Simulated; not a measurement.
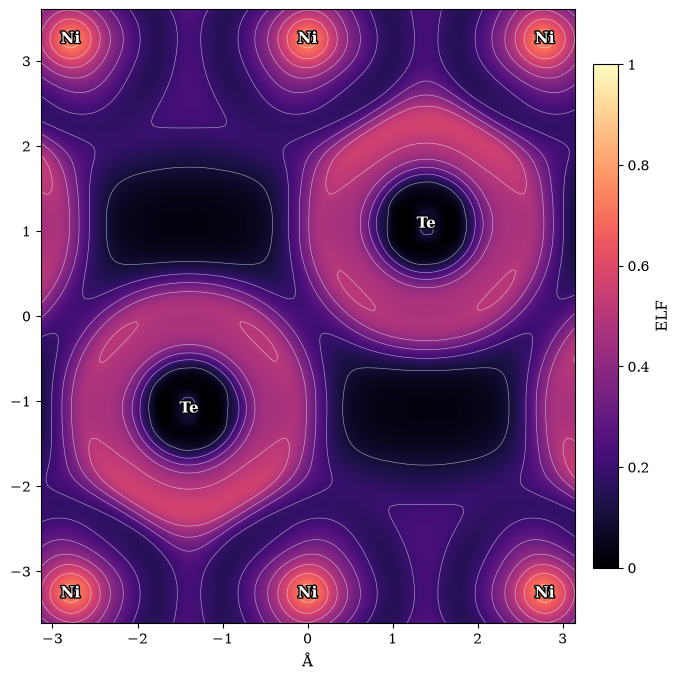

*NiTe. ELF on the (110) plane of the conventional cell.*

Space group P6₃/mmc; computed pressure about 12 GPa in this cell; computed without spin polarisation.

Theory: DFT PBE, scalar-relativistic, plane waves, PAW.

In a PAW calculation such maps are meaningful between the atoms, not at the nuclei.

```
CELL_PARAMETERS angstrom
3.76462 0.00000 0.00000
-1.88231 3.26025 0.00000
0.00000 0.00000 5.57652
ATOMIC_POSITIONS crystal
Ni 0.00000 0.00000 0.00000
Ni 0.00000 0.00000 0.50000
Te 0.33333 0.66667 0.25000
Te 0.66667 0.33333 0.75000
```

Q: What does the map show?

A:
- Atoms in the plane: Ni and Te.
- Ni–Te (2.58 Å): the ELF is about 0.50 at the midpoint.
- The features right at Ni lie inside the PAW spheres, where the map follows smoothed inner orbitals and isn't to be read closely.

Cost: the PBE single point behind this (4 atoms in its input) took 7 s of wall time on 4 threads of Arm Neoverse V1, with a peak memory of 0.59 GiB. The host was shared, so the time is rough. The program was a development build.
